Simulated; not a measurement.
# WSi$_{2}$: single-point calculation

The run: single-point calculation of WSi$_{2}$ (3 atoms in the cell). Method and program: DFT r2SCAN, scalar-relativistic, plane waves, PAW, no spin polarisation.

The structure derives from an entry of the Crystallography Open Database. Figures and captions count atoms from 1; the log counts them from 0 in places.

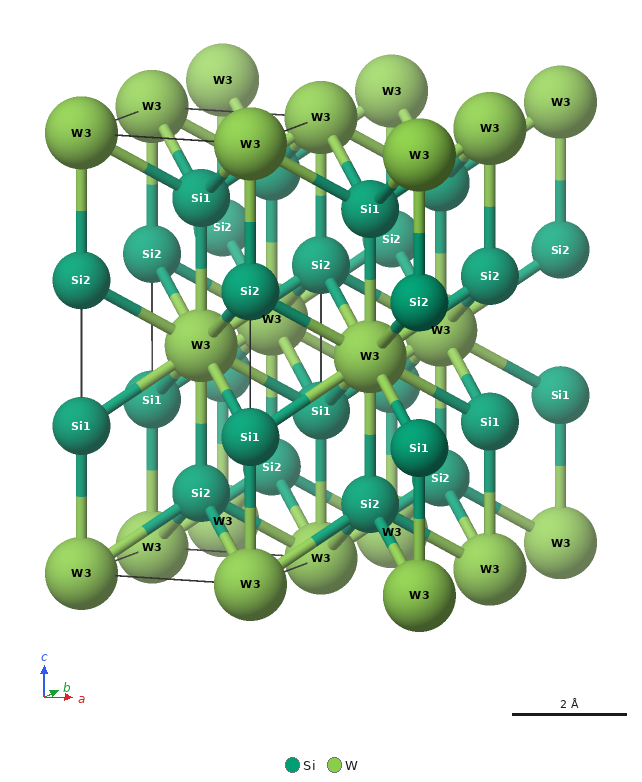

The input geometry (ball-and-stick view of the cell 2 times as large as that of the calculation, set on its symmetry axes, repeated 2 × 2 × 1, seen slightly off an axis; atoms are numbered from 1 in the order of the input). An atom can appear more than once, as a periodic image.

## The input
```yaml
crystal:
  lattice:
    - [-1.6069, 1.6069, 3.91495]
    - [1.6069, -1.6069, 3.91495]
    - [1.6069, 1.6069, -3.91495]
  atoms:
    - { symbol: Si, position: [0.3347, 0.3347, 0.0] }
    - { symbol: Si, position: [0.6653, 0.6653, 0.0] }
    - { symbol: W, position: [0.0, 0.0, 0.0] }
basis:
  ecutwfc: 500
kpoints:
  mp_grid: { grid: [8, 8, 8] }
hamiltonian:
  xc: r2scan
scf:
  occupations: { method: gaussian, width: 0.1 }
output:
  forces: true
  stress: true
  eigenvalues: true
```

Run on 4 threads of Intel Xeon (Granite Rapids), 64 GiB of memory available, shared host.

Run as:
```bash
dft run input.yaml --threads 4 --pin off --max-ram 9216MiB --backend cpu --events-out ev --progress --plain --runs-dir out
```

## Log
```
Engine: dft, x86_64-unknown-linux-gnu
Pseudopotentials: kind: paw
Pseudopotential: Si, paw, valence charge 4, recommended cutoff 500 eV (meta_gga), Si.paw
Pseudopotential: W, paw, valence charge 14, recommended cutoff 500 eV (meta_gga), W.paw
Functional definition: r2SCAN
  parameter k0 = 0.174
  parameter k1 = 0.065
  parameter a1 = 4.9479
  exchange = r2scan_x(k0 = k0, k1 = k1, a1 = a1)
  correlation = r2scan_c
Crystal: 3 atoms, lattice volume = 40.436 Å³
Basis set: ecut = 500 eV, 1039 PW (Γ), exchange–correlation on 144×144×144 points (64 copies of the dense FFT grid, shifted against one another)
Bands: 15, of which v1, the nominal top of the filled ones, is band 11 counted from 1 (10 counted from 0)
Symmetry: 16 space group operations
Space group: I4/mmm (ITA 139), of the structure as read, at distance tolerance 3.4e-5 Å
k-points: 59 of 512
Non-local potential: Si, projectors of the file, l = 0: 2, l = 1: 2, l = 2: 2
Non-local potential: W, projectors of the file, l = 0: 3, l = 1: 2, l = 2: 2, l = 3: 1
PAW form: soft (Blöchl's): semilocal exchange-correlation on the pseudo side does not see the compensation charge
PAW frozen core: Si, regenerated for the run's functional (the file was generated under x = pbe(κ = 0.804, μ = 0.2195149727645171), c = pbe(β = 0.06672455060314922))
PAW frozen core: W, regenerated for the run's functional (the file was generated under x = pbe(κ = 0.804, μ = 0.2195149727645171), c = pbe(β = 0.06672455060314922))
PAW one-centre angular grid: Si, 302 points (default); XC on 160 Gauss nodes
PAW one-centre angular grid: W, 590 points (default); XC on 160 Gauss nodes
Initial density: superposition of atomic densities (neutral atoms: chi_scale 0, normalization atom), corrected by the library's trained network
Initial wavefunctions: pseudopotential atomic-orbital guess
Functional: x = r2scan, c = r2scan; τ floored in thin density (d = 2e-4 eV/Å³)
SCF iter   1: F=—  HF=-11676.317836 eV  |F-HF|=—  |Δ(HF+E_count)|=         —  Δρ=9.71e-3  dr2=5.88e-2  dr2_τ=8.51e-2  ethr=1.77e-3  ⟨swp⟩=5.1  Hψ=5111  notcnv=0
preconditioner: auto → none  [insulator: Δε(μ)=0.237 eV  Ē_g=8.617 eV  σ=0.100 eV  W_gap=0.74  n_scr=10 (ndim 8)  ℏωp=21.8 eV  f_vac=0.000  D(μ)=0.15/eV (n_scr^D=0)  ε∞_Penn≈7.4]
SCF iter   2: F=—  HF=-11676.378607 eV  |F-HF|=—  |Δ(HF+E_count)|=   6.08e-2  Δρ=7.49e-3  dr2=4.56e-2  dr2_τ=5.73e-3  ethr=2.67e-4  ⟨swp⟩=2.0  Hψ=1994  notcnv=0  defer=4
SCF iter   3: F=—  HF=-11676.369045 eV  |F-HF|=—  |Δ(HF+E_count)|=   9.56e-3  Δρ=3.00e-3  dr2=1.89e-3  dr2_τ=1.24e-4  ethr=2.07e-4  ⟨swp⟩=2.3  Hψ=1387  notcnv=0  defer=4
SCF iter   4: F=—  HF=-11676.369932 eV  |F-HF|=—  |Δ(HF+E_count)|=   8.87e-4  Δρ=4.27e-4  dr2=8.97e-5  dr2_τ=2.32e-5  ethr=8.57e-6  ⟨swp⟩=2.7  Hψ=1611  notcnv=0  defer=4
SCF iter   5: F=—  HF=-11676.369913 eV  |F-HF|=—  |Δ(HF+E_count)|=   1.88e-5  Δρ=1.17e-4  dr2=4.79e-6  dr2_τ=6.74e-7  ethr=4.08e-7  ⟨swp⟩=2.1  Hψ=1266  notcnv=0  defer=4
SCF iter   6: F=—  HF=-11676.369913 eV  |F-HF|=—  |Δ(HF+E_count)|=   4.64e-7  Δρ=4.33e-5  dr2=5.65e-7  dr2_τ=4.85e-8  ethr=2.18e-8  ⟨swp⟩=2.6  Hψ=1470  notcnv=0  defer=4
SCF iter   7: F=-11676.369913 eV  HF=-11676.369913 eV  |F-HF|=1.64e-8  |Δ(HF+E_count)|=   4.13e-7  Δρ=8.04e-6  dr2=1.57e-8  dr2_τ=1.03e-9  ethr=4.55e-10  ⟨swp⟩=6.3  Hψ=4407  notcnv=0
SCF 1 converged in 7 iterations: F = -11676.369913 eV  dr2 = 1.57e-8
  greatest PAW one-centre occupation: 0.999 electrons in one spin orbital (limit 2), on the W atom at site 2 (counted from 0), in its partial waves of l = 0
SCF converged after 7 iterations
Free energy (F): -11676.369913 eV
Harris-Foulkes:  -11676.369913 eV  (|F-HF|=1.64e-8)
Internal energy: -11676.368993 eV  (E = F + TS)
E sigma→0 (E₀):  -11676.369453 eV
Entropy (-TS):   -0.000920 eV (-0.307 meV/atom)
Fermi energy:    16.597888 eV
--- Per-component energies (eV) ---
  E_band       = -96.354294
  E_kinetic    = 542.247234
  E_local      = -946.928428  (includes V_loc(G=0)·N_el)
  E_nonlocal   = 49.179181
  E_hartree    = 373.481673
  E_xc         = -356.595087
  E_vxc        = -366.864787  (∫ρ·V_xc dr)
  E_paw        = -9632.530080  (= ΣΔE_a)
  E_vpaw       = -138.983257  (= ΣTr[D̂ρ^β])
  E_aug_tail   = -0.000047  (compensation charges beyond the density's cutoff)
  E_vtau       = 18.029797  (kinetic-family band-sum trace: ∫τ·v_τ [+ j·A + Jᵃ·Aᵃ] dr)
  E_ewald      = -1704.482625
  E_core_change = -0.740815  (= ΣΔE_core)
  E_smearing   = -0.000920  (= −TS)
  E_closure    = 0.000000  (closes the sum)
  Σ components = -11676.369913   (vs F -11676.369913, Δ=0.00e0)
--- Forces (eV/Å), atoms counted from 1 ---
  atom   1  Si     0.00000000    -0.00000000     0.07452934
  atom   2  Si     0.00000000    -0.00000000    -0.07452934
  atom   3  W      0.00000000     0.00000000     0.00000000
  max |Σ_I F_I| component: 4.16e-17 eV/Å
--- Stress (GPa, compression-positive) ---
       -0.672032       0.000000      -0.000000
        0.000000      -0.672032      -0.000000
       -0.000000       0.000000      -2.319596
  P = ⅓ Tr σ = -1.2212 GPa (-12.212 kbar)
--- Band table (eV; the first three rows and the last of 59) ---
  k-point 0: bands = ["-58.9576", "-22.6402", "-22.5958", "-22.5958", "1.8629", "9.4843", "12.8454", "13.3328", "13.6779", "13.6779", "17.3223", "19.7301", "19.8676", "19.9268", "19.9268"]
  k-point 1: bands = ["-58.9551", "-22.6334", "-22.6292", "-22.6252", "2.3917", "9.9380", "11.7943", "12.5547", "13.4252", "14.6658", "15.3170", "19.3516", "20.3076", "20.3805", "20.9609"]
  k-point 2: bands = ["-58.9491", "-22.7044", "-22.6959", "-22.6177", "3.8551", "10.4861", "10.8585", "11.0282", "13.3685", "13.7828", "14.5492", "20.0136", "20.1365", "20.7573", "21.1531"]
  k-point 58: bands = ["-58.9575", "-22.6604", "-22.5973", "-22.5973", "4.2697", "5.0809", "12.7712", "14.0439", "15.7678", "15.7678", "16.1746", "16.1746", "17.5097", "21.5639", "22.2201"]
```

## Summary

| quantity | value |
| --- | --- |
| outcome | converged |
| space group (tolerance 0.01 Å) | I4/mmm (139) |
| electrons treated | 22 |
| free energy | −11676.3699 eV |
| Fermi energy | 16.598 eV |
| gap on the k-point mesh | none (metallic) |
| pressure | −1.22 GPa |
| largest force (length of the vector) | 0.075 eV/Å |
| wall time | 1.2 s (CPU time 3.9 s) |
| peak memory | 0.63 GiB |

## Remarks

Spin–orbit coupling is left out, which matters for W.
